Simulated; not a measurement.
# Pnnm (COD entry) AlH3, size series (48 atoms): cost and accuracy of settings, part 2 of 3

Aim: see how far forces, energy, pressure and gap of Pnnm (COD entry) AlH3, size series (48 atoms) move when the settings change, and what each change costs. A setting counts as converged where the r.m.s. difference of forces stays under 1 % of the r.m.s. force.

Kohn-Sham DFT, PBE, PAW (set soft_2), plane waves.

The cell: 12 Al and 36 H. The cell is under 6 Å thick along one periodic direction.

So far. Step 3 (Γ point alone): Forces differ from the reference by 136 meV/Å r.m.s., 37 % of their size, far over a tolerance of 1 %; the energy by -53 meV/atom, the pressure by -0.64 GPa and the gap by +0.14 eV. The setting is coarser than the default on purpose. Step 4 (Spin polarised): Forces differ from the reference by 0.034 meV/Å r.m.s., 0.0091 % of their size. The run ended on the unpolarised solution; from a start without moments that doesn't show that none is preferred.

### Step 5. Cutoff 350 eV

The basis is cut, and this run measures the price in accuracy. It goes from 420 to 350 eV.

The input, input.yaml:

```yaml
crystal:
  lattice:
    - [10.7612, 0.0, 0.0]
    - [0.0, 7.3555, 0.0]
    - [0.0, 0.0, 5.7751]
  atoms:
    [... the 48 atom lines of step 2 ...]
kpoints:
  mp_grid: { grid: [1, 1, 2] }
hamiltonian:
  xc: pbe
scf:
  occupations: { method: fermi_dirac, width: 0.025 }
output:
  forces: true
  stress: true
  populations: intrinsic
  dos:
    method: { smearing: { sigma: 0.1 } }
    de: 0.1
    projected: { site_lists: { Al: [Al], H: [H] } }
  eigenvalues: true
basis:
  ecutwfc: "350 eV"
```

Run with:

```console
$ dft run input.yaml --threads 4 --pin off --max-ram 8192MiB --backend cpu --events-out ev --progress --plain --runs-dir out
```

Numbers of over 12 decimals in the logs are rounded to 6 here.

The program printed:

```text
Warning: basis.ecutwfc = 350 eV is below the records' recommended 420 eV, and the density's cutoff is lower with it unless basis.ecutrho_ratio is high enough to keep the records' density cutoff: compare with a run at a higher cutoff
[...]
Crystal: 48 atoms, lattice volume = 457.122 Å³
Basis set: ecut = 350 eV, 6783 PW (Γ), exchange–correlation on 144×90×72 points (8 copies of the dense FFT grid, shifted against one another)
Bands: 84, of which v1, the nominal top of the filled ones, is band 36 counted from 1 (35 counted from 0)
Symmetry: 16 space group operations
[...]
k-points: 2
[...]
SCF iter   1: F=—  HF=-7018.731331 eV  |F-HF|=—  |Δ(HF+E_count)|=         —  Δρ=3.95e-3  dr2=1.12e-1  ethr=1.77e-3  ⟨swp⟩=6.0  Hψ=838  notcnv=0  defer=38
[...]
SCF iter   5: F=—  HF=-7018.706462 eV  |F-HF|=—  |Δ(HF+E_count)|=   1.76e-4  Δρ=1.84e-5  dr2=1.99e-6  ethr=3.61e-8  ⟨swp⟩=2.0  Hψ=157  notcnv=0  defer=83
SCF iter   6: F=-7018.706465 eV  HF=-7018.706465 eV  |F-HF|=7.32e-9  |Δ(HF+E_count)|=   2.55e-6  Δρ=3.68e-6  dr2=7.74e-8  ethr=1.39e-10  ⟨swp⟩=15.0  Hψ=1333  notcnv=0
SCF 1 converged in 6 iterations: F = -7018.706465 eV  dr2 = 7.74e-8
[...]
SCF converged after 6 iterations
Free energy (F): -7018.706465 eV
[...]
Internal energy: -7018.706465 eV  (E = F + TS)
E sigma→0 (E₀):  -7018.706465 eV
Fermi energy:    2.404947 eV
[...]
Σ components = -7018.706465   (vs F -7018.706465, Δ=0.00e0)
--- Forces (eV/Å), atoms counted from 1 ---
  atom   1  Al    -0.00000000     0.00000000     0.00000000
  atom   2  Al     0.00000000     0.00000000     0.00000000
  atom   3  Al    -0.57945881    -0.03476732    -0.00000000
  atom   4  Al     0.57945881     0.03476732     0.00000000
[...]
atom  48  H      0.13372251    -0.78082991     0.00000000
  max |Σ_I F_I| component: 5.55e-16 eV/Å
--- Stress (GPa, compression-positive) ---
       -0.675840      -0.000000       0.000000
        0.000000       3.284110       0.000000
        0.000000       0.000000      -1.834507
  P = ⅓ Tr σ = 0.2579 GPa (2.579 kbar)
--- Band table (eV) ---
[...]
--- intrinsic populations: 48 sites ---
  site symbol       q [e]
     0     Al      2.2975
     1     Al      2.2975
     2     Al      2.3190
[...]
47      H      1.2716
  spilling = 0.000000 (of n_electrons = 72.000000)
```

Elapsed: 1.6 s, on 4 threads of Arm Neoverse V1, shared host; peak memory 0.57 GiB.

The program notes that the cutoff lies under the one recommended for these potentials.

Forces differ from the reference by 1.3 meV/Å r.m.s., 0.36 % of their size, within a tolerance of 1 %; the energy by +6.9 meV/atom.

### Step 6. Accuracy high

The program's preset is set to high. The cutoff stays at 420 eV, so this doesn't test the plane-wave basis.

input.yaml, the sections that differ from step 5:

```yaml
output:
  forces: true
  stress: true
  populations: true
  dos:
    method: { smearing: { sigma: 0.08 } }
    de: 0.1
    projected: { site_lists: { Al: [Al], H: [H] } }
  eigenvalues: true
accuracy: high
# crystal, kpoints, hamiltonian, scf: as in step 5
# basis: removed
```

The program printed:

```text
[...]
Crystal: 48 atoms, lattice volume = 457.122 Å³
Basis set: ecut = 420 eV, 8933 PW (Γ), exchange–correlation on 162×120×90 points (8 copies of the dense FFT grid, shifted against one another)
Bands: 84, of which v1, the nominal top of the filled ones, is band 36 counted from 1 (35 counted from 0)
Symmetry: 16 space group operations
[...]
k-points: 2
[...]
SCF iter   1: F=—  HF=-7019.067849 eV  |F-HF|=—  |Δ(HF+E_count)|=         —  Δρ=3.84e-3  dr2=1.14e-1  ethr=1.77e-3  ⟨swp⟩=6.0  Hψ=844  notcnv=0  defer=38
[...]
SCF iter   7: F=—  HF=-7019.035586 eV  |F-HF|=—  |Δ(HF+E_count)|=   8.34e-8  Δρ=3.58e-7  dr2=6.20e-10  ethr=4.98e-11  ⟨swp⟩=2.0  Hψ=155  notcnv=0
SCF iter   8: F=-7019.035586 eV  HF=-7019.035586 eV  |F-HF|=3.27e-11  |Δ(HF+E_count)|=   1.63e-9  Δρ=5.73e-8  dr2=1.66e-11  ethr=1.00e-12  ⟨swp⟩=5.0  Hψ=521  notcnv=0
SCF 1 converged in 8 iterations: F = -7019.035586 eV  dr2 = 1.66e-11
[...]
SCF converged after 8 iterations
Free energy (F): -7019.035586 eV
[...]
Internal energy: -7019.035586 eV  (E = F + TS)
E sigma→0 (E₀):  -7019.035586 eV
Fermi energy:    2.402959 eV
[...]
Σ components = -7019.035586   (vs F -7019.035586, Δ=0.00e0)
--- Forces (eV/Å), atoms counted from 1 ---
  atom   1  Al    -0.00000000     0.00000000     0.00000000
  atom   2  Al    -0.00000000     0.00000000     0.00000000
  atom   3  Al    -0.57724990    -0.03748221    -0.00000000
  atom   4  Al     0.57724990     0.03748221     0.00000000
[...]
atom  48  H      0.13373157    -0.78281350    -0.00000000
  max |Σ_I F_I| component: 2.22e-16 eV/Å
--- Stress (GPa, compression-positive) ---
       -0.701645       0.000000       0.000000
       -0.000000       3.320163       0.000000
        0.000000       0.000000      -1.846635
  P = ⅓ Tr σ = 0.2573 GPa (2.573 kbar)
--- Band table (eV) ---
[...]
--- Löwdin populations: 48 sites ---
  site symbol       q [e]
     0     Al      2.2712
     1     Al      2.2712
     2     Al      2.2891
[...]
47      H      1.2589
  spilling = 0.012287 (of n_electrons = 72.000000)
```

The job ended after 2.2 s (4 threads; peak memory 0.73 GiB; 8.2 s of CPU time).

Forces differ from the reference by 0.02 meV/Å r.m.s., 0.0054 % of their size, well within a tolerance of 1 %.

### Step 7. With hamiltonian.xc = "revpbe"

This functional strengthens the gradient correction of exchange, which tends to weaken binding against PBE. Changed here: hamiltonian.xc = "revpbe".

This step: Kohn-Sham DFT, revPBE, PAW (set soft_2), plane waves.

input.yaml, the sections that differ from step 6:

```yaml
hamiltonian:
  xc: revpbe
output:
  forces: true
  stress: true
  populations: true
  dos:
    method: { smearing: { sigma: 0.1 } }
    de: 0.1
    projected: { site_lists: { Al: [Al], H: [H] } }
  eigenvalues: true
# crystal, kpoints, scf: as in step 6
# accuracy: removed
```

The program printed:

```text
[...]
Crystal: 48 atoms, lattice volume = 457.122 Å³
Basis set: ecut = 420 eV, 8933 PW (Γ), exchange–correlation on 144×100×80 points (8 copies of the dense FFT grid, shifted against one another)
Bands: 84, of which v1, the nominal top of the filled ones, is band 36 counted from 1 (35 counted from 0)
Symmetry: 16 space group operations
[...]
k-points: 2
[...]
SCF iter   1: F=—  HF=-7046.854397 eV  |F-HF|=—  |Δ(HF+E_count)|=         —  Δρ=5.55e-3  dr2=1.62e-1  ethr=1.77e-3  ⟨swp⟩=6.0  Hψ=838  notcnv=0  defer=38
[...]
SCF iter   5: F=—  HF=-7046.811998 eV  |F-HF|=—  |Δ(HF+E_count)|=   1.24e-5  Δρ=1.81e-5  dr2=1.78e-6  ethr=7.43e-8  ⟨swp⟩=2.0  Hψ=157  notcnv=0  defer=83
SCF iter   6: F=-7046.812005 eV  HF=-7046.812005 eV  |F-HF|=2.17e-7  |Δ(HF+E_count)|=   6.83e-6  Δρ=4.09e-6  dr2=8.64e-8  ethr=1.39e-10  ⟨swp⟩=18.0  Hψ=1388  notcnv=0
SCF 1 converged in 6 iterations: F = -7046.812005 eV  dr2 = 8.64e-8
[...]
SCF converged after 6 iterations
Free energy (F): -7046.812005 eV
[...]
Internal energy: -7046.812005 eV  (E = F + TS)
E sigma→0 (E₀):  -7046.812005 eV
Fermi energy:    2.495583 eV
[...]
Σ components = -7046.812005   (vs F -7046.812005, Δ=0.00e0)
--- Forces (eV/Å), atoms counted from 1 ---
  atom   1  Al     0.00000000    -0.00000000     0.00000000
  atom   2  Al    -0.00000000    -0.00000000     0.00000000
  atom   3  Al    -0.59543127    -0.03702984     0.00000000
  atom   4  Al     0.59543127     0.03702984    -0.00000000
[...]
atom  48  H      0.14396561    -0.78869692     0.00000000
  max |Σ_I F_I| component: 2.22e-16 eV/Å
--- Stress (GPa, compression-positive) ---
        0.340607      -0.000000       0.000000
       -0.000000       4.532110       0.000000
        0.000000       0.000000      -0.840221
  P = ⅓ Tr σ = 1.3442 GPa (13.442 kbar)
--- Band table (eV) ---
[...]
--- Löwdin populations: 48 sites ---
  site symbol       q [e]
     0     Al      2.2424
     1     Al      2.2424
     2     Al      2.2599
[...]
47      H      1.2687
  spilling = 0.012637 (of n_electrons = 72.000000)
```

The job ended after 2 s (4 threads; peak memory 0.67 GiB; 7.3 s of CPU time).

Forces differ from the reference by 6.0 meV/Å r.m.s., 1.6 % of their size; the pressure by +1.1 GPa and the gap by +0.12 eV.

### Step 8. Cost against change

Each row is set against the plane-wave reference (Kohn-Sham DFT, PBE, PAW (set soft_2), plane waves; r.m.s. force component 0.367 eV/Å). Energies are set beside the reference only for runs with its functional, potentials and electron count. The program adds a Pulay correction for the finite basis to its stress, so pressure follows the cutoff otherwise than in a code without one. Times are for 4 threads of Arm Neoverse V1, shared host. The reference's time includes grids, which some other runs skip.

| run | Δ force, r.m.s. (meV/Å) | share of r.m.s. force (%) | Δ energy (meV/atom) | Δ pressure (GPa) | Δ gap (eV) | cycles | time | host memory (GiB) |
| --- | --- | --- | --- | --- | --- | --- | --- | --- |
| reference | - | - | - | - | - | 6 | 2 s | 0.67 |
| Γ point alone | 136 | 37.1 | -52.5 | -0.638 | 0.140 | 6 | 1.3 s | 0.43 |
| spin polarised § | 0.034 | 0.0091 | 0 | 1.0e-4 | 0 | 9 | 2.7 s | 0.88 |
| cutoff 350 eV | 1.31 | 0.356 | 6.86 | 6.0e-4 | -0.0018 | 6 | 1.6 s | 0.57 |
| accuracy high | 0.02 | 0.0054 | 0 | 0 | 0 | 8 | 2.2 s | 0.73 |
| hamiltonian.xc = "revpbe" | 6.00 | 1.63 | - | 1.09 | 0.122 | 6 | 2 s | 0.67 |

§ No starting moments were typed, so this run doesn't test for magnetism.

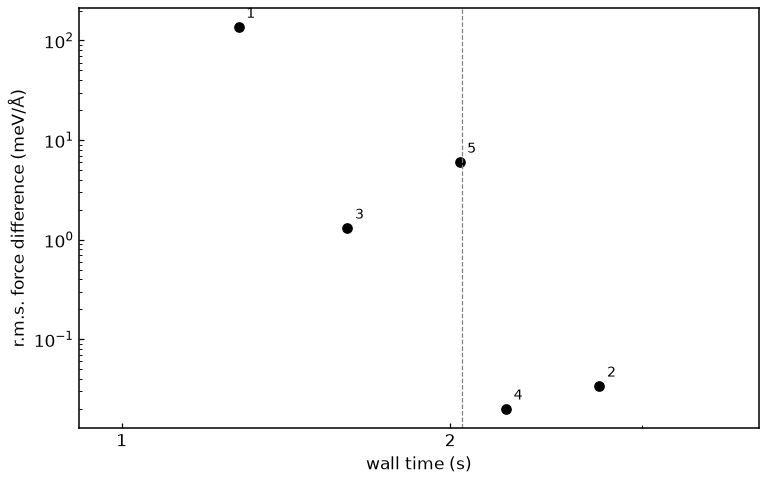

Force difference from the reference against wall time; the dashed line marks the reference's time. Points: 1 Γ point alone; 2 spin polarised; 3 cutoff 350 eV; 4 accuracy high; 5 hamiltonian.xc = "revpbe".

### Step 9. What the reference run shows

The comparisons rest on this run, so its electronic structure is set out here.

Length of the force by element:

| element | coordination | atoms | mean length of the force (eV/Å) | spread | least | most |
| --- | --- | --- | --- | --- | --- | --- |
| Al | all | 12 | 0.386 | 0.273 | 0 | 0.579 |
| H | all | 36 | 0.641 | 0.232 | 0 | 0.794 |

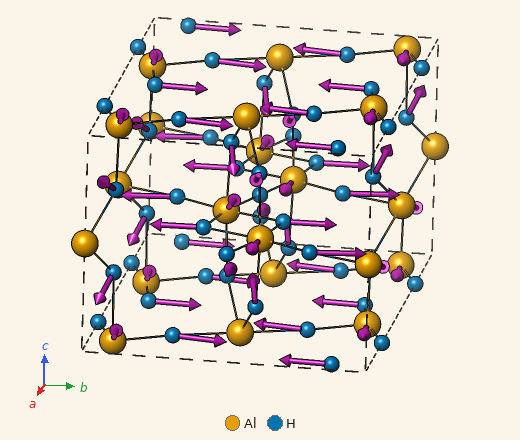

Forces as arrows; the longest in the cell is 0.794 eV/Å. Bonds to atoms that aren't drawn are left out. Some periodic images of atoms are drawn too.

Löwdin charges by element (they lack the spilled electrons, 0.018 e an atom on average):

| element | coordination | atoms | mean charge (e) | spread | least | most |
| --- | --- | --- | --- | --- | --- | --- |
| Al | all | 12 | 0.717 | 0.0084 | 0.711 | 0.729 |
| H | all | 36 | -0.214 | 0.0334 | -0.267 | -0.189 |

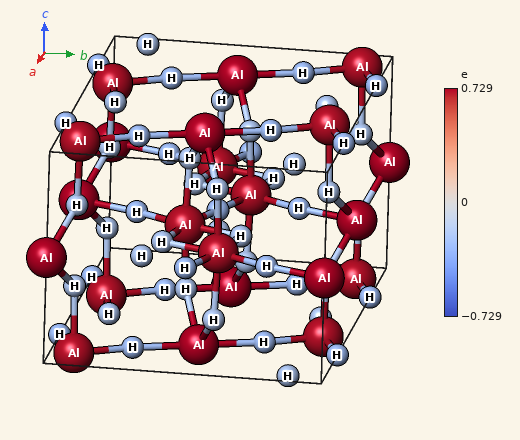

Atoms coloured by Löwdin charge. Bonds to atoms that aren't drawn are left out. Some periodic images of atoms are drawn too.

Density of states as counts of states in windows of 1 eV (from the Fermi level), total and the larger projections:

| from (eV) | to (eV) | total | H s | Al p | Al s |
| --- | --- | --- | --- | --- | --- |
| -11 | -10 | 1.0 | 0.6 | 0.0 | 0.4 |
| -10 | -9 | 5.4 | 2.6 | 0.9 | 1.8 |
| -9 | -8 | 3.6 | 1.7 | 0.9 | 1.0 |
| -8 | -7 | 5.8 | 2.9 | 1.3 | 1.5 |
| -7 | -6 | 6.6 | 3.5 | 1.5 | 1.6 |
| -6 | -5 | 14.7 | 7.7 | 6.2 | 0.6 |
| -5 | -4 | 8.9 | 5.0 | 3.6 | 0.2 |
| -4 | -3 | 10.8 | 7.5 | 2.9 | 0.3 |
| -3 | -2 | 11.2 | 8.6 | 2.1 | 0.3 |
| -2 | -1 | 4.0 | 3.8 | 0.1 | 0.0 |
| -1 | 1 | 0.0 | 0.0 | 0.0 | 0.0 |
| 1 | 2 | 4.0 | 0.3 | 1.2 | 2.3 |
| 2 | 3 | 3.5 | 0.7 | 1.2 | 1.5 |
| 3 | 4 | 16.2 | 2.2 | 5.7 | 3.6 |
| 4 | 5 | 15.2 | 1.6 | 8.9 | 1.7 |

The curve was stored every 0.100 eV, coarse against its broadening of 0.08 eV, so these counts are rough.

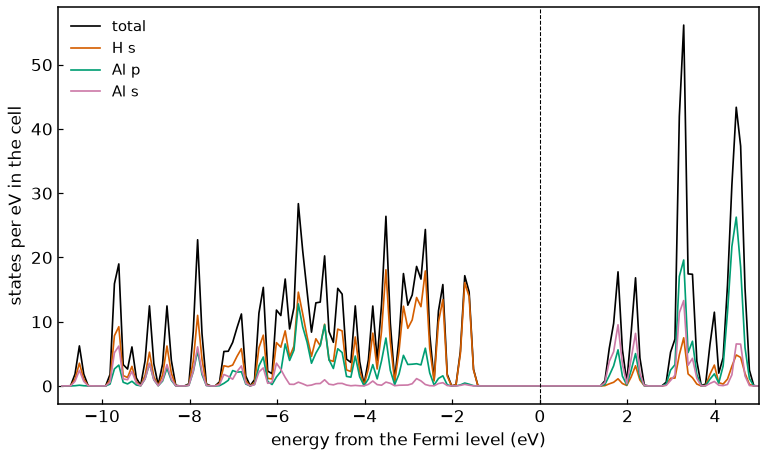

Total and projected density of states, with the broadening of the input.

The levels nearest the highest filled one (over half full), pooled over k-points and spins:

| level less the highest filled one (eV) | occupation |
| --- | --- |
| -0.624 | 2 |
| -0.623 | 2 |
| -0.102 | 2 |
| -0.102 | 2 |
| 0 | 2 |
| 0 | 2 |
| 3.24 | 0 |
| 3.40 | 0 |
| 3.40 | 0 |
| 3.44 | 0 |
| 3.78 | 0 |
| 3.78 | 0 |

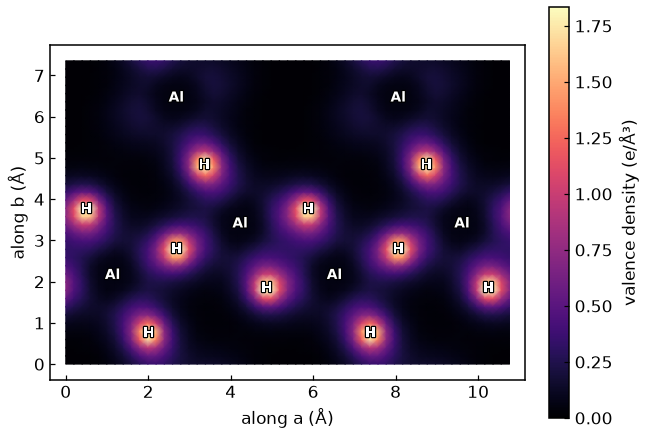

Valence density in the ab plane at fractional z = 0.000, with atoms of Al and H within 0.2 Å of it. It is the smooth field of the valence electrons, not physical close to the nuclei. The map starts off the cell's origin, so that atoms lie inside it.

(Part 2 of 3 ends here.)

[Logs are printed without paths, hosts, clocks, repeated set-up lines and the standing remarks that a program may print on its own settings, such as how far it seeks lower states.]

[Hosts, paths, dates, database ids (printed as entryN), source tags and the programs' standing remarks are cut or masked in the printed files.]
